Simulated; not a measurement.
Run report: AlNi, single-point calculation

System: AlNi (slab, 12 atoms in the cell).
Method: DFT, LDA, plane waves, PAW, no spin polarisation.

The structure derives from a Materials Project entry. Figures and captions count atoms from 1; the log counts them from 0 in places.

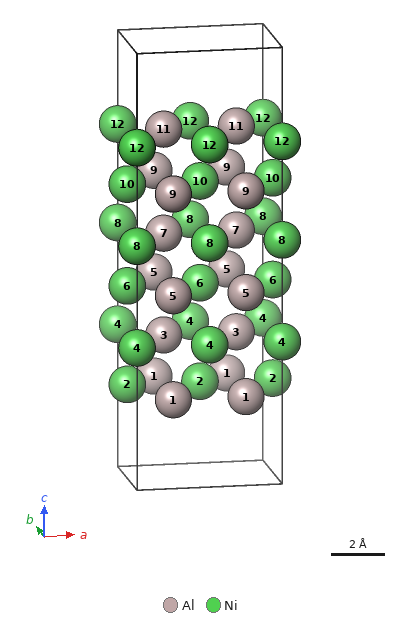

*The structure (spheres-only view of the 2 × 1 repeat of the cell, with the vacuum cut short, seen slightly off an axis; atoms are numbered from 1 in the order of the input).*

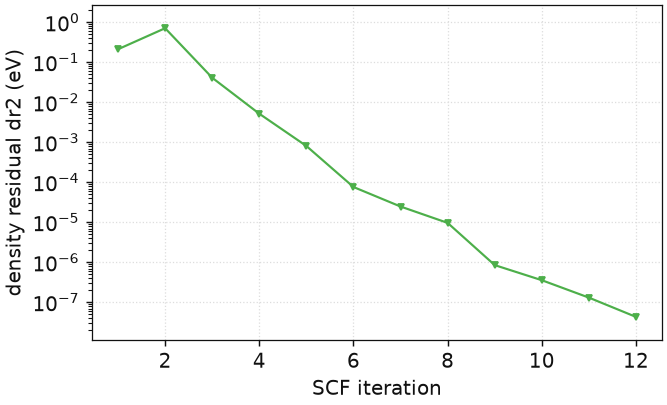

*Convergence of the self-consistent field: density residual dr2 against the SCF iteration.*

The residual comes down, with one marked jump up, by a factor of about 3, at step 2.

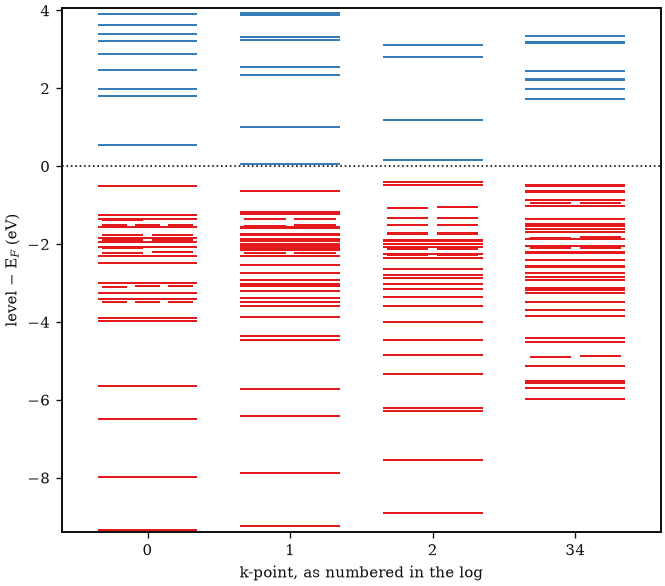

*Kohn–Sham levels near the Fermi level (dotted) at the few k-points that the log prints; levels within 0.02 eV of each other stand side by side.*

The system is metallic on the full mesh.

These pictures come from the run below.

## The input
```yaml
crystal:
  lattice:
    - [2.8327472907, 0.0, 0.0]
    - [0.0, 4.0061096373, 0.0]
    - [0.0, 0.0, 25.0152740932]
  atoms:
    - { symbol: Al, position: [0.5, 0.0, 0.2962736547] }
    - { symbol: Ni, position: [0.0, 0.5, 0.3043202762] }
    - { symbol: Al, position: [0.5, 0.5, 0.3797356575] }
    - { symbol: Ni, position: [0.0, 0.0, 0.3803421583] }
    - { symbol: Al, position: [0.5, 0.0, 0.4600710209] }
    - { symbol: Ni, position: [0.0, 0.5, 0.4594474448] }
    - { symbol: Al, position: [0.5, 0.5, 0.539929004] }
    - { symbol: Ni, position: [0.0, 0.0, 0.540552651] }
    - { symbol: Al, position: [0.5, 0.0, 0.6202643126] }
    - { symbol: Ni, position: [0.0, 0.5, 0.619657866] }
    - { symbol: Al, position: [0.5, 0.5, 0.7037263345] }
    - { symbol: Ni, position: [0.0, 0.0, 0.6956796194] }
basis:
  ecutwfc: 420
kpoints:
  mp_grid: { grid: [12, 9, 1] }
hamiltonian:
  xc: lda
scf:
  occupations: { method: gaussian, width: 0.1 }
  eigensolver: { kind: davidson }
output:
  forces: true
  eigenvalues: true
efield:
  axis: 3
  dipole_correction: true
  ramp_width: 0.04
```

Launched with:
```bash
dft run input.yaml --threads 4 --pin off --max-ram 8192MiB --backend cpu --events-out ev --progress --plain --runs-dir out
```

## Output
```
Engine: dft, x86_64-unknown-linux-gnu
Pseudopotentials: kind: paw
Pseudopotential: Al, paw, valence charge 3, recommended cutoff 420 eV (normal), Al.paw
Pseudopotential: Ni, paw, valence charge 18, recommended cutoff 420 eV (normal), Ni.paw
Functional definition: SPW92
  exchange = slater_x
  correlation = pw_c
Crystal: 12 atoms, lattice volume = 283.881 Å³
Basis set: ecut = 420 eV, 5575 PW (Γ)
Bands: 76, of which v1, the nominal top of the filled ones, is band 63 counted from 1 (62 counted from 0)
Symmetry: 4 space group operations
k-points: 35 of 108
Non-local potential: Al, projectors of the file, l = 0: 2, l = 1: 2, l = 2: 1
Non-local potential: Ni, projectors of the file, l = 0: 3, l = 1: 2, l = 2: 3, l = 3: 1
PAW form: soft (Blöchl's): semilocal exchange-correlation on the pseudo side does not see the compensation charge
PAW frozen core: Al, regenerated for the run's functional, and the local potential with it (the file was generated under x = pbe(κ = 0.804, μ = 0.2195149727645171), c = pbe(β = 0.06672455060314922))
PAW frozen core: Ni, regenerated for the run's functional, and the local potential with it (the file was generated under x = pbe(κ = 0.804, μ = 0.2195149727645171), c = pbe(β = 0.06672455060314922))
PAW one-centre angular grid: Al, 110 points (default); XC on 64 Gauss nodes
PAW one-centre angular grid: Ni, 590 points (default); XC on 64 Gauss nodes
Initial density: superposition of atomic densities (neutral atoms: chi_scale 0, normalization atom), corrected by the library's trained network
Initial wavefunctions: pseudopotential atomic-orbital guess
Functional: x = slater, c = lda
SCF iter   1: F=—  HF=-37723.341671 eV  |F-HF|=—  |Δ(HF+E_count)|=         —  Δρ=1.05e-2  dr2=2.12e-1  ethr=1.77e-3  p=0.000 e·Å  D=1.23e-7 V/Å  ΔV_dip=-0.00 eV  dr2_dipole=4.47e-9  V_vac-E_F(+/−)=4.95/4.95 eV  ⟨swp⟩=12.4  Hψ=14158  notcnv=0  reapply=2
efield: sawtooth ramp at fractional position 0.9800 (placed from the atoms, in the widest stretch of the axis that holds none; the zero of the levels goes with the place), width 0.0400; the density the first Hamiltonian is built on has a dipole p = 0.000 e·Å; the dipole correction subtracts the counter field D = 1.23e-7 V/Å, which shifts the + side's vacuum level by -0.00 eV against the − side's; the planar-averaged density in the ramp window peaks in size at 6.9e-5 e/Å³
preconditioner: auto → LDOS  [metal: Δε(μ)=0.011 eV  Ē_g=6.350 eV  σ=0.100 eV  W_gap=0.06  n_scr=62 (ndim 8)  ℏωp=19.5 eV  f_vac=0.458  D(μ)=4.75/eV (n_scr^D=22)  β→1.0]
SCF iter   2: F=—  HF=-37723.423839 eV  |F-HF|=—  |Δ(HF+E_count)|=   8.22e-2  Δρ=2.04e-2  dr2=7.11e-1  ethr=1.68e-4  p=-0.000 e·Å  D=-6.62e-6 V/Å  ΔV_dip=0.00 eV  dr2_dipole=2.51e-7  V_vac-E_F(+/−)=5.01/5.01 eV  ⟨swp⟩=5.1  Hψ=8759  notcnv=0  defer=10
SCF iter   3: F=—  HF=-37723.328834 eV  |F-HF|=—  |Δ(HF+E_count)|=   9.50e-2  Δρ=4.74e-3  dr2=4.11e-2  ethr=1.68e-4  p=0.000 e·Å  D=4.83e-6 V/Å  ΔV_dip=-0.00 eV  dr2_dipole=1.11e-9  V_vac-E_F(+/−)=4.95/4.95 eV  ⟨swp⟩=4.2  Hψ=7663  notcnv=0  defer=2
SCF iter   4: F=—  HF=-37723.323976 eV  |F-HF|=—  |Δ(HF+E_count)|=   4.86e-3  Δρ=1.66e-3  dr2=5.18e-3  ethr=3.26e-5  p=0.000 e·Å  D=4.70e-6 V/Å  ΔV_dip=-0.00 eV  dr2_dipole=3.97e-8  V_vac-E_F(+/−)=4.95/4.95 eV  ⟨swp⟩=3.2  Hψ=4995  notcnv=0  defer=6
SCF iter   5: F=—  HF=-37723.324100 eV  |F-HF|=—  |Δ(HF+E_count)|=   1.24e-4  Δρ=5.79e-4  dr2=8.09e-4  ethr=4.11e-6  p=-0.000 e·Å  D=-3.26e-6 V/Å  ΔV_dip=0.00 eV  dr2_dipole=3.22e-7  V_vac-E_F(+/−)=4.95/4.95 eV  ⟨swp⟩=4.1  Hψ=5870  notcnv=0  defer=6
iter 6 solved again at ethr=6.00e-8 eV; its pass at ethr=6.42e-7 eV (dr2=7.56e-5 eV) is discarded
SCF iter   6: F=—  HF=-37723.324050 eV  |F-HF|=—  |Δ(HF+E_count)|=   5.00e-5  Δρ=1.78e-4  dr2=7.63e-5  ethr=6.00e-8  p=0.000 e·Å  D=1.52e-6 V/Å  ΔV_dip=-0.00 eV  dr2_dipole=4.16e-9  V_vac-E_F(+/−)=4.96/4.96 eV  ⟨swp⟩=4.0  Hψ=11455  notcnv=0  defer=2
SCF iter   7: F=—  HF=-37723.324046 eV  |F-HF|=—  |Δ(HF+E_count)|=   3.97e-6  Δρ=9.73e-5  dr2=2.48e-5  ethr=6.00e-8  p=0.000 e·Å  D=1.23e-7 V/Å  ΔV_dip=-0.00 eV  dr2_dipole=1.44e-8  V_vac-E_F(+/−)=4.96/4.96 eV  ⟨swp⟩=2.4  Hψ=4916  notcnv=0  defer=3
SCF iter   8: F=—  HF=-37723.324046 eV  |F-HF|=—  |Δ(HF+E_count)|=   1.23e-7  Δρ=6.29e-5  dr2=9.67e-6  ethr=1.97e-8  p=0.000 e·Å  D=9.86e-7 V/Å  ΔV_dip=-0.00 eV  dr2_dipole=7.58e-8  V_vac-E_F(+/−)=4.96/4.96 eV  ⟨swp⟩=2.8  Hψ=4964  notcnv=0  defer=3
SCF iter   9: F=—  HF=-37723.324046 eV  |F-HF|=—  |Δ(HF+E_count)|=   5.22e-8  Δρ=1.84e-5  dr2=8.51e-7  ethr=7.67e-9  p=-0.000 e·Å  D=-1.23e-7 V/Å  ΔV_dip=0.00 eV  dr2_dipole=2.05e-8  V_vac-E_F(+/−)=4.96/4.96 eV  ⟨swp⟩=3.2  Hψ=5042  notcnv=0  defer=1
SCF iter  10: F=—  HF=-37723.324047 eV  |F-HF|=—  |Δ(HF+E_count)|=   7.49e-7  Δρ=1.08e-5  dr2=3.57e-7  ethr=6.76e-10  p=0.000 e·Å  D=4.06e-7 V/Å  ΔV_dip=-0.00 eV  dr2_dipole=5.75e-9  V_vac-E_F(+/−)=4.96/4.96 eV  ⟨swp⟩=4.1  Hψ=6933  notcnv=0  defer=1
SCF iter  11: F=—  HF=-37723.324047 eV  |F-HF|=—  |Δ(HF+E_count)|=   2.12e-7  Δρ=7.40e-6  dr2=1.31e-7  ethr=2.84e-10  p=0.000 e·Å  D=8.00e-9 V/Å  ΔV_dip=-0.00 eV  dr2_dipole=3.26e-10  V_vac-E_F(+/−)=4.96/4.96 eV  ⟨swp⟩=2.0  Hψ=4896  notcnv=0  defer=1
SCF iter  12: F=-37723.324047 eV  HF=-37723.324047 eV  |F-HF|=3.98e-8  |Δ(HF+E_count)|=   2.92e-8  Δρ=3.93e-6  dr2=4.32e-8  ethr=1.04e-10  p=0.000 e·Å  D=1.15e-7 V/Å  ΔV_dip=-0.00 eV  dr2_dipole=9.68e-10  V_vac-E_F(+/−)=4.96/4.96 eV  ⟨swp⟩=2.1  Hψ=4896  notcnv=0
the search or the solves at the SCF's close seem to have found levels that the self-consistency loop had missed (the run counts 1). By its estimate they hold under 1e-12 electrons; where the run keeps them, the occupations were computed again with them
SCF 1 converged in 12 iterations: F = -37723.324047 eV  dr2 = 4.32e-8
  Residual-converged pass: ⟨swp⟩=3.3  Hψ=6496  notcnv=0  max |occ|·‖R‖ = 6.6e-6 eV (tolerance 6.7e-6 eV)  dr2=3.84e-8  dr2_onsite=6.60e-9  max |Δocc| = 1.0e-9
  greatest PAW one-centre occupation: 1.002 electrons in one spin orbital (limit 2), on the Ni atom at site 5 (counted from 0), in its partial waves of l = 1
SCF converged after 12 iterations
Free energy (F): -37723.324047 eV
Harris-Foulkes:  -37723.324047 eV  (|F-HF|=3.98e-8)
Internal energy: -37723.300262 eV  (E = F + TS)
E sigma→0 (E₀):  -37723.312154 eV
Entropy (-TS):   -0.023785 eV (-1.982 meV/atom)
Fermi energy:    4.436069 eV
Dipole field:    D = 0.000037 V/Å  (p = 0.000057 e·Å, saw-weighted, corrected)
Work function:   Φ+ = 4.9627 eV   Φ− = 4.9636 eV
Levels:          The Fermi level and band energies are counted from a zero that moves with the ramp; work functions are not
--- Per-component energies (eV) ---
  E_band       = -3192.783672
  E_kinetic    = 1872.734783
  E_local      = -174426.719094  (includes V_loc(G=0)·N_el)
  E_nonlocal   = 3909.339713
  E_hartree    = 84754.489395
  E_xc         = -752.957323
  E_vxc        = -844.935141  (∫ρ·V_xc dr)
  E_paw        = -12057.369222  (= ΣΔE_a)
  E_vpaw       = -3212.175247  (= ΣTr[D̂ρ^β])
  E_aug_tail   = 0.002674  (compensation charges beyond the density's cutoff)
  E_efield     = 0.000000  (sawtooth field / dipole correction)
  E_vefield    = 0.000000  (∫n·V_field dr)
  E_ewald      = 58974.239790
  E_core_change = 2.939022  (= ΣΔE_core)
  E_smearing   = -0.023785  (= −TS)
  E_closure    = -0.000000  (closes the sum)
  Σ components = -37723.324047   (vs F -37723.324047, Δ=0.00e0)
--- Forces (eV/Å), atoms counted from 1 ---
  atom   1  Al     0.00000000     0.00000000     0.00115285
  atom   2  Ni     0.00000000     0.00000000     0.00098570
  atom   3  Al     0.00000000     0.00000000    -0.00306562
  atom   4  Ni     0.00000000     0.00000000     0.00124126
  atom   5  Al     0.00000000     0.00000000     0.00086571
  atom   6  Ni     0.00000000     0.00000000    -0.00065420
  atom   7  Al     0.00000000     0.00000000    -0.00087149
  atom   8  Ni     0.00000000     0.00000000     0.00063541
  atom   9  Al     0.00000000     0.00000000     0.00306993
  atom  10  Ni     0.00000000     0.00000000    -0.00123839
  atom  11  Al     0.00000000     0.00000000    -0.00115436
  atom  12  Ni     0.00000000     0.00000000    -0.00099819
  max |Σ_I F_I| component: 3.14e-5 eV/Å
--- Band table (eV; the first three rows and the last of 35) ---
  k-point 0: bands = ["-98.1936", "-98.1919", "-98.1277", "-98.1276", "-97.8256", "-97.8256", "-59.0416", "-59.0403", "-59.0384", "-59.0363", "-59.0293", "-59.0285", "-58.9882", "-58.9879", "-58.9724", "-58.9722", "-58.9401", "-58.9401", "-58.7871", "-58.7870", "-58.6347", "-58.6347", "-58.5640", "-58.5640", "-6.7944", "-6.0259", "-4.9135", "-3.5477", "-2.0671", "-1.2093", "0.4523", "0.5349", "0.9503", "0.9597", "0.9618", "1.0335", "1.1773", "1.3389", "1.3555", "1.3583", "1.4453", "1.9517", "2.1300", "2.2209", "2.2303", "2.3485", "2.3668", "2.3749", "2.4837", "2.5420", "2.5444", "2.5963", "2.6699", "2.6737", "2.8854", "2.9155", "2.9226", "2.9317", "3.0662", "3.0758", "3.0911", "3.1738", "3.9401", "4.9710", "6.2419", "6.4275", "6.9133", "7.3237", "7.6515", "7.8340", "8.0550", "8.3575", "8.9780", "9.2303", "9.3487", "9.6136"]
  k-point 1: bands = ["-98.1936", "-98.1919", "-98.1277", "-98.1276", "-97.8256", "-97.8256", "-59.0418", "-59.0405", "-59.0383", "-59.0364", "-59.0293", "-59.0284", "-58.9881", "-58.9880", "-58.9724", "-58.9723", "-58.9401", "-58.9401", "-58.7871", "-58.7871", "-58.6348", "-58.6347", "-58.5640", "-58.5640", "-6.6771", "-5.9101", "-4.8005", "-3.4392", "-1.9768", "-1.2822", "-0.0132", "0.0774", "0.5723", "0.8440", "0.9492", "1.0469", "1.2285", "1.3501", "1.4198", "1.5185", "1.6847", "1.9090", "2.1212", "2.1988", "2.2098", "2.2874", "2.3442", "2.3782", "2.4264", "2.5173", "2.5385", "2.5663", "2.6622", "2.6912", "2.8419", "2.8756", "2.9134", "2.9271", "3.0830", "3.0835", "3.2186", "3.2562", "3.7909", "4.4966", "5.4522", "6.7907", "6.9742", "7.6763", "7.7546", "8.3163", "8.3650", "8.5114", "9.1791", "9.2595", "9.7330", "9.7372"]
  k-point 2: bands = ["-98.1934", "-98.1921", "-98.1277", "-98.1276", "-97.8256", "-97.8255", "-59.0423", "-59.0411", "-59.0381", "-59.0365", "-59.0292", "-59.0282", "-58.9881", "-58.9878", "-58.9724", "-58.9723", "-58.9401", "-58.9401", "-58.7871", "-58.7871", "-58.6348", "-58.6347", "-58.5639", "-58.5639", "-6.3278", "-5.5655", "-4.4646", "-3.1184", "-1.8557", "-1.7664", "-0.9097", "-0.4227", "-0.0179", "0.4329", "0.8474", "1.0837", "1.2755", "1.4131", "1.5546", "1.6413", "1.7878", "1.8080", "2.0850", "2.1515", "2.1616", "2.1767", "2.3085", "2.3121", "2.3569", "2.4408", "2.5132", "2.5542", "2.6874", "2.6908", "2.7116", "2.7230", "2.9265", "2.9363", "3.1077", "3.1107", "3.3711", "3.3832", "3.9450", "4.0419", "4.5852", "5.6337", "7.2462", "7.5507", "8.6991", "8.7188", "8.9000", "9.3477", "9.5537", "10.0108", "10.0627", "10.6661"]
  k-point 34: bands = ["-98.1910", "-98.1907", "-98.1258", "-98.1258", "-97.8237", "-97.8237", "-59.0663", "-59.0658", "-59.0400", "-59.0397", "-59.0261", "-59.0257", "-58.9854", "-58.9852", "-58.9699", "-58.9698", "-58.9686", "-58.9686", "-58.7847", "-58.7847", "-58.6628", "-58.6628", "-58.5615", "-58.5615", "-1.5342", "-1.2644", "-1.1192", "-1.0801", "-0.6957", "-0.4511", "-0.4455", "-0.0709", "0.0171", "0.5977", "0.7566", "0.9440", "1.1785", "1.2632", "1.3117", "1.5076", "1.5935", "1.7071", "1.8437", "1.8713", "2.0351", "2.1971", "2.2259", "2.3272", "2.3418", "2.3803", "2.5771", "2.5978", "2.6125", "2.7460", "2.8294", "2.9005", "2.9608", "3.0756", "3.4046", "3.4869", "3.5031", "3.5724", "3.7784", "3.8104", "3.9259", "3.9623", "6.1687", "6.4246", "6.6535", "6.6871", "6.8930", "7.6030", "7.6320", "7.7844", "8.5400", "8.9054"]
```

## Summary

| quantity | value |
| --- | --- |
| outcome | converged |
| electrons treated | 126 |
| free energy | −37723.3240 eV |
| Fermi energy | 4.436 eV |
| gap on the k-point mesh | none (metallic) |
| largest force (length of the vector) | 0.003 eV/Å |
| hardware | 4 threads of AMD EPYC (Zen 3), 189 GiB of memory available, shared host |
| wall time | 1.8 min (CPU time 5.7 min) |
| peak memory | 0.94 GiB |

## Remarks

Settings chosen away from the usual ones: scf.eigensolver.kind set to davidson. The run has no spin polarisation, so a magnetic state may lie lower.
